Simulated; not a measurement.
**Single-point calculation of PtTe2**

- system: PtTe2 (P-3m1, 3 atoms in the cell)
- method: DFT, PBEsol, PAW with the program's default frozen-core files, scalar-relativistic; levels and slopes on a fine mesh, independent-particle optical spectra, no spin polarisation

The structure derives from an entry of the Crystallography Open Database. It belongs to a series of runs on one base structure; here: PAW files in place of LAPW.

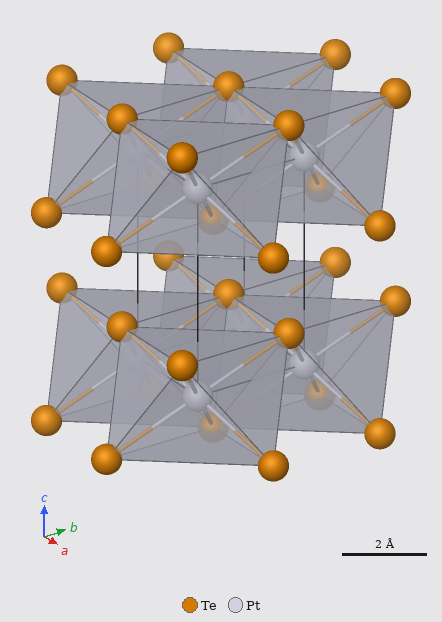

The structure (polyhedral view of the cell of the calculation, seen slightly off an axis; polyhedra are completed across the faces of the cell). An atom can appear more than once, as a periodic image.

**The input**
```yaml
crystal:
  lattice:
    - [4.04571888134, 0.0, 0.0]
    - [-2.02285944067, 3.50369532781, 0.0]
    - [0.0, 0.0, 5.13806983842]
  atoms:
    - { symbol: Te, position: [0.333333333333, 0.666666666667, 0.261732904454] }
    - { symbol: Te, position: [0.666666666667, 0.333333333333, 0.738267095546] }
    - { symbol: Pt, position: [0.0, 0.0, 0.0] }
kpoints:
  mp_grid: { grid: [10, 10, 6] }
scf:
  occupations: { method: fermi_dirac, width: 0.08 }
hamiltonian:
  xc: pbesol
  pseudopotentials: { kind: paw }
output:
  forces: true
  stress: true
  eigenvalues: true
  eigenstates:
    nscf_kmesh: { grid: [14, 14, 10] }
    de_dk: true
    e_range: [-14, 14]
  optics:
    e_range: [0, 30]
    de: 0.2
    sigma: 0.15
    bands: { spectra_wanted_up_to: 30 }
    nscf_kmesh: { grid: [14, 14, 10] }
    drude_damping: 0.2
checkpoint:
  write: ck
  write_wavefunctions: false
```

Run on 2 threads of Intel Xeon (Sapphire Rapids), 16 GiB of memory available, shared host.

Launched with:
```bash
dft run input.yaml --threads 2 --pin off --max-ram 6144MiB --backend cpu --events-out ev --progress --plain --runs-dir out
```

**What the program printed**
```
Engine: dft, x86_64-unknown-linux-gnu
Pseudopotentials: kind: paw
Pseudopotential: Te, paw, valence charge 16, recommended cutoff 420 eV (normal), Te.paw
Pseudopotential: Pt, paw, valence charge 18, recommended cutoff 420 eV (normal), Pt.paw
Functional definition: PBEsol
  exchange = pbesol_x
  correlation = pbesol_c
Crystal: 3 atoms, lattice volume = 72.832 Å³
Basis set: ecut = 420 eV, 1409 PW (Γ), exchange–correlation on 60×60×72 points (8 copies of the dense FFT grid, shifted against one another)
Bands: 30, of which v1, the nominal top of the filled ones, is band 25 counted from 1 (24 counted from 0)
Symmetry: 12 space group operations
Space group: P-3m1 (ITA 164), of the structure as read, at distance tolerance 4.2e-5 Å
k-points: 72 of 600
Non-local potential: Te, projectors of the file, l = 0: 2, l = 1: 2, l = 2: 2, l = 3: 2
Non-local potential: Pt, projectors of the file, l = 0: 3, l = 1: 2, l = 2: 2, l = 3: 1
PAW form: soft (Blöchl's): semilocal exchange-correlation on the pseudo side does not see the compensation charge
PAW frozen core: Te, regenerated for the run's functional, and the local potential with it (the file was generated under x = pbe(κ = 0.804, μ = 0.2195149727645171), c = pbe(β = 0.06672455060314922))
PAW frozen core: Pt, regenerated for the run's functional, and the local potential with it (the file was generated under x = pbe(κ = 0.804, μ = 0.2195149727645171), c = pbe(β = 0.06672455060314922))
PAW one-centre angular grid: Te, 590 points (default); XC on 64 Gauss nodes
PAW one-centre angular grid: Pt, 590 points (default); XC on 64 Gauss nodes
Initial density: superposition of atomic densities (neutral atoms: chi_scale 0, normalization atom), corrected by the library's trained network
Initial wavefunctions: pseudopotential atomic-orbital guess
Functional: x = pbesol(κ = 0.804, μ = 0.12345679012345678), c = pbesol(β = 0.046)
SCF iter   1: F=—  HF=-26188.092032 eV  |F-HF|=—  |Δ(HF+E_count)|=         —  Δρ=4.71e-3  dr2=1.78e-2  ethr=1.77e-3  ⟨swp⟩=6.2  Hψ=9284  notcnv=0
preconditioner: auto → LDOS  [metal: Δε(μ)=0.053 eV  Ē_g=8.963 eV  σ=0.080 eV  W_gap=0.16  n_scr=22 (ndim 8)  ℏωp=20.4 eV  f_vac=0.011  D(μ)=1.15/eV (n_scr^D=2)  β→1.0]
SCF iter   2: F=—  HF=-26188.091184 eV  |F-HF|=—  |Δ(HF+E_count)|=   8.48e-4  Δρ=3.26e-3  dr2=1.02e-2  ethr=3.56e-5  ⟨swp⟩=2.0  Hψ=4821  notcnv=0  defer=2
preconditioner: auto → Kerker (q_TF=auto, 2.563 Å⁻¹)  [metal: Δε(μ)=0.066 eV  Ē_g=8.974 eV  σ=0.080 eV  W_gap=0.20  n_scr=22 (ndim 8)  ℏωp=20.4 eV  f_vac=0.009  D(μ)=1.17/eV (n_scr^D=2)  β→0.5]
SCF iter   3: F=—  HF=-26188.087439 eV  |F-HF|=—  |Δ(HF+E_count)|=   3.74e-3  Δρ=6.47e-4  dr2=2.29e-4  ethr=2.05e-5  ⟨swp⟩=2.0  Hψ=3667  notcnv=0  defer=2
SCF iter   4: F=—  HF=-26188.087459 eV  |F-HF|=—  |Δ(HF+E_count)|=   2.03e-5  Δρ=1.65e-4  dr2=3.16e-5  ethr=4.58e-7  ⟨swp⟩=2.6  Hψ=3679  notcnv=0  defer=2
SCF iter   5: F=—  HF=-26188.087473 eV  |F-HF|=—  |Δ(HF+E_count)|=   1.41e-5  Δρ=6.16e-5  dr2=5.96e-6  ethr=6.33e-8  ⟨swp⟩=2.0  Hψ=2642  notcnv=0  defer=2
SCF iter   6: F=—  HF=-26188.087475 eV  |F-HF|=—  |Δ(HF+E_count)|=   2.51e-6  Δρ=1.95e-5  dr2=4.52e-7  ethr=1.19e-8  ⟨swp⟩=2.0  Hψ=2909  notcnv=0  defer=2
SCF iter   7: F=—  HF=-26188.087476 eV  |F-HF|=—  |Δ(HF+E_count)|=   9.22e-7  Δρ=7.71e-6  dr2=6.53e-8  ethr=9.05e-10  ⟨swp⟩=2.8  Hψ=3921  notcnv=0  defer=2
SCF iter   8: F=—  HF=-26188.087476 eV  |F-HF|=—  |Δ(HF+E_count)|=  8.08e-10  Δρ=2.37e-6  dr2=6.44e-9  ethr=1.31e-10  ⟨swp⟩=2.0  Hψ=2807  notcnv=0  defer=2
SCF iter   9: F=—  HF=-26188.087476 eV  |F-HF|=—  |Δ(HF+E_count)|=  6.55e-11  Δρ=8.00e-7  dr2=6.74e-10  ethr=1.29e-11  ⟨swp⟩=2.1  Hψ=3051  notcnv=0  defer=2
SCF iter  10: F=—  HF=-26188.087476 eV  |F-HF|=—  |Δ(HF+E_count)|=  2.91e-11  Δρ=1.83e-7  dr2=2.82e-11  ethr=1.35e-12  ⟨swp⟩=2.1  Hψ=3106  notcnv=0  defer=2
SCF iter  11: F=-26188.087476 eV  HF=-26188.087476 eV  |F-HF|=7.28e-12  |Δ(HF+E_count)|=  1.46e-11  Δρ=4.15e-8  dr2=8.51e-13  ethr=1.00e-12  ⟨swp⟩=6.2  Hψ=9409  notcnv=0
SCF 1 converged in 11 iterations: F = -26188.087476 eV  dr2 = 8.51e-13
  greatest PAW one-centre occupation: 1.000 electrons in one spin orbital (limit 2), on the Pt atom at site 2 (counted from 0), in its partial waves of l = 0
```

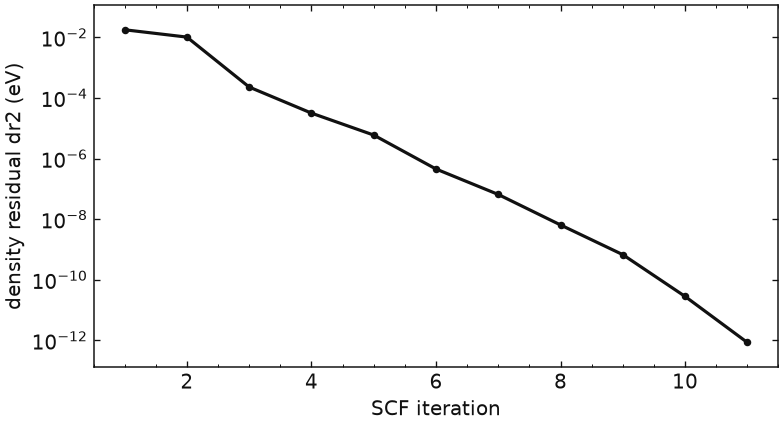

Convergence of the self-consistent field: density residual dr2 against the SCF iteration. The residual falls at every step.

```
NSCF: frozen V_eff on 208 k-points
Optics k sum: 0 of 208 k-points
Optics k sum: 11 of 208 k-points
Optics k sum: 21 of 208 k-points
Optics k sum: 32 of 208 k-points
Optics k sum: 42 of 208 k-points
Optics k sum: 52 of 208 k-points
Optics k sum: 63 of 208 k-points
Optics k sum: 73 of 208 k-points
Optics k sum: 84 of 208 k-points
Optics k sum: 94 of 208 k-points
Optics k sum: 104 of 208 k-points
Optics k sum: 115 of 208 k-points
Optics k sum: 125 of 208 k-points
Optics k sum: 136 of 208 k-points
Optics k sum: 146 of 208 k-points
Optics k sum: 156 of 208 k-points
Optics k sum: 167 of 208 k-points
Optics k sum: 177 of 208 k-points
Optics k sum: 188 of 208 k-points
Optics k sum: 198 of 208 k-points
Optics k sum: 208 of 208 k-points
Optics k sum: 0 of 208 k-points
Optics k sum: 11 of 208 k-points
Optics k sum: 21 of 208 k-points
Optics k sum: 32 of 208 k-points
Optics k sum: 42 of 208 k-points
Optics k sum: 52 of 208 k-points
Optics k sum: 63 of 208 k-points
Optics k sum: 73 of 208 k-points
Optics k sum: 84 of 208 k-points
Optics k sum: 94 of 208 k-points
Optics k sum: 104 of 208 k-points
Optics k sum: 115 of 208 k-points
Optics k sum: 125 of 208 k-points
Optics k sum: 136 of 208 k-points
Optics k sum: 146 of 208 k-points
Optics k sum: 156 of 208 k-points
Optics k sum: 167 of 208 k-points
Optics k sum: 177 of 208 k-points
Optics k sum: 188 of 208 k-points
Optics k sum: 198 of 208 k-points
Optics k sum: 208 of 208 k-points
Optics k sum: 0 of 208 k-points
Optics k sum: 11 of 208 k-points
Optics k sum: 21 of 208 k-points
Optics k sum: 32 of 208 k-points
Optics k sum: 42 of 208 k-points
Optics k sum: 52 of 208 k-points
Optics k sum: 63 of 208 k-points
Optics k sum: 73 of 208 k-points
Optics k sum: 84 of 208 k-points
Optics k sum: 94 of 208 k-points
Optics k sum: 104 of 208 k-points
Optics k sum: 115 of 208 k-points
Optics k sum: 125 of 208 k-points
Optics k sum: 136 of 208 k-points
Optics k sum: 146 of 208 k-points
Optics k sum: 156 of 208 k-points
Optics k sum: 167 of 208 k-points
Optics k sum: 177 of 208 k-points
Optics k sum: 188 of 208 k-points
Optics k sum: 198 of 208 k-points
Optics k sum: 208 of 208 k-points
NSCF: frozen V_eff on 208 k-points
output.optics: what the bands over the 92 summed would add to eps1, eps2 and the energy-loss function is held between a lower and an upper bound (5 Lanczos steps). eps1, eps2 and their loss function (loss_summed_bands) are given on every row as the summed bands alone make them. Along an axis, on a row where the two bounds hold the loss function to about 1 % of the greater of itself and 0.5 % of |1/eps|, its cell (loss_completed) is given, with the completed eps1 and eps2 that it is formed of (a cell that is left empty reads nan in the table and null in the record). The two bounds hold it so along every axis on all 150 rows up to 30.000 eV. The run works to bound the rows up to 30.000 eV and no higher ones: a peak of the loss function over that energy may be left empty with no warning. To have the run work for it, set output.optics.bands.spectra_wanted_up_to to a higher energy. perfect_screening_sum, loss_f_sum_n_eff and, beside carriers, perfect_screening_limit are those of loss_summed_bands: over the bounded function the two sums would run over rows that are not all bounded, and lack what the bands left out lay past the top of the energy grid. Bounded is said of the bands left out alone, which are those that the basis at basis.ecutwfc holds: it says nothing of that cutoff, of the k-point mesh, of what the sum inside its cells errs by (eps2_relative_error), of the factors of all_electron_strengths, nor of how far the SCF is converged. The bands left out are taken at the k-points, and what their mean over the points' cells stands off that by is in neither bound: the run's estimate of it, which the test of a row counts in, is 0.02 % of |eps| at the most among the values given; where the mean stood off by over 0.5 % the points' spread read 0.1 to 3 times that
SCF converged after 11 iterations
Free energy (F): -26188.087476 eV
Harris-Foulkes:  -26188.087476 eV  (|F-HF|=7.28e-12)
Internal energy: -26188.062604 eV  (E = F + TS)
E sigma→0 (E₀):  -26188.075040 eV
Entropy (-TS):   -0.024873 eV (-8.291 meV/atom)
Fermi energy:    13.733908 eV
--- Per-component energies (eV) ---
  E_band       = -697.890297
  E_kinetic    = 1002.338217
  E_local      = -4421.686400  (includes V_loc(G=0)·N_el)
  E_nonlocal   = -413.286068
  E_hartree    = 2350.258282
  E_xc         = -508.727176
  E_vxc        = -512.969859  (∫ρ·V_xc dr)
  E_paw        = -18486.483467  (= ΣΔE_a)
  E_vpaw       = -1052.802588  (= ΣTr[D̂ρ^β])
  E_aug_tail   = -0.000176  (compensation charges beyond the density's cutoff)
  E_ewald      = -5711.512429
  E_core_change = 1.036612  (= ΣΔE_core)
  E_smearing   = -0.024873  (= −TS)
  E_closure    = 0.000000  (closes the sum)
  Σ components = -26188.087476   (vs F -26188.087476, Δ=0.00e0)
--- Forces (eV/Å), atoms counted from 1 ---
  atom   1  Te    -0.00000000    -0.00000000    -0.00090313
  atom   2  Te     0.00000000     0.00000000     0.00090313
  atom   3  Pt     0.00000000    -0.00000000     0.00000000
  max |Σ_I F_I| component: 2.89e-19 eV/Å
--- Stress (GPa, compression-positive) ---
       -0.004757       0.000000       0.000000
        0.000000      -0.004757       0.000000
        0.000000       0.000000       0.004433
  P = ⅓ Tr σ = -0.0017 GPa (-0.017 kbar)
--- Band table (eV; the first three rows and the last of 72) ---
  k-point 0: bands = ["-85.3896", "-39.6141", "-39.6141", "-39.5215", "-23.7357", "-23.7357", "-23.7222", "-23.7164", "-23.7144", "-23.7144", "-23.7143", "-23.7143", "-23.7075", "-23.7075", "-0.3493", "3.1924", "6.9917", "8.0244", "8.0244", "10.0145", "10.0145", "11.1093", "13.2613", "13.2613", "14.6683", "14.6683", "15.3475", "16.2949", "17.9193", "19.6936"]
  k-point 1: bands = ["-85.3896", "-39.6141", "-39.6141", "-39.5215", "-23.7346", "-23.7346", "-23.7220", "-23.7169", "-23.7169", "-23.7166", "-23.7129", "-23.7129", "-23.7075", "-23.7075", "-0.2124", "2.7285", "7.5631", "8.0501", "8.0501", "10.0030", "10.0030", "11.1438", "13.0139", "13.0139", "14.5797", "15.0177", "15.0177", "16.5535", "18.4560", "19.5135"]
  k-point 2: bands = ["-85.3896", "-39.6141", "-39.6141", "-39.5215", "-23.7318", "-23.7318", "-23.7215", "-23.7200", "-23.7200", "-23.7169", "-23.7130", "-23.7130", "-23.7072", "-23.7072", "0.1805", "1.8494", "8.1030", "8.1030", "8.6684", "9.9828", "9.9828", "11.2667", "12.6522", "12.6522", "13.2385", "15.6556", "15.6556", "17.2764", "19.0598", "19.0598"]
  k-point 71: bands = ["-85.3896", "-39.6165", "-39.6160", "-39.5213", "-23.7289", "-23.7278", "-23.7266", "-23.7181", "-23.7139", "-23.7134", "-23.7127", "-23.7115", "-23.7108", "-23.7100", "1.9490", "2.0440", "7.3944", "7.5931", "8.2154", "9.3100", "9.6892", "10.0992", "10.3034", "11.0002", "11.1945", "16.2464", "16.2895", "19.3683", "20.1039", "20.7508"]
--- Fermi surface from the table of eigenstates, both spin states counted (twice the sheets' area in a run without spin) ---
  How far the three rows differ hints at the mesh's error and does not bound it.
  reading                E - E_F (eV)   area (Å⁻²)  resistivity times mean free path along x, y, z (Ω·m²), under one mean free path over the surface
  by tetrahedra                0.0549       16.896  1.8431e-15  1.8431e-15  1.7456e-15
  by the states' slopes        0.0113       19.074  1.5979e-15  1.5979e-15  1.6127e-15
  on every second point        0.1076       10.977  2.9548e-15  2.9548e-15  2.4983e-15
```

**Summary**

- outcome: converged
- space group (tolerance 0.01 Å): P-3m1 (164)
- electrons treated: 50
- free energy: −26188.0875 eV
- Fermi energy: 13.734 eV
- pressure: 0.00 GPa
- largest force (length of the vector): 0.001 eV/Å
- wall time: 17 min (CPU time 24 min)
- peak memory: 2.6 GiB

**Remarks**

Warnings of the run: the optical spectrum is taken on partly filled bands. Spin–orbit coupling is left out, which matters for Pt.
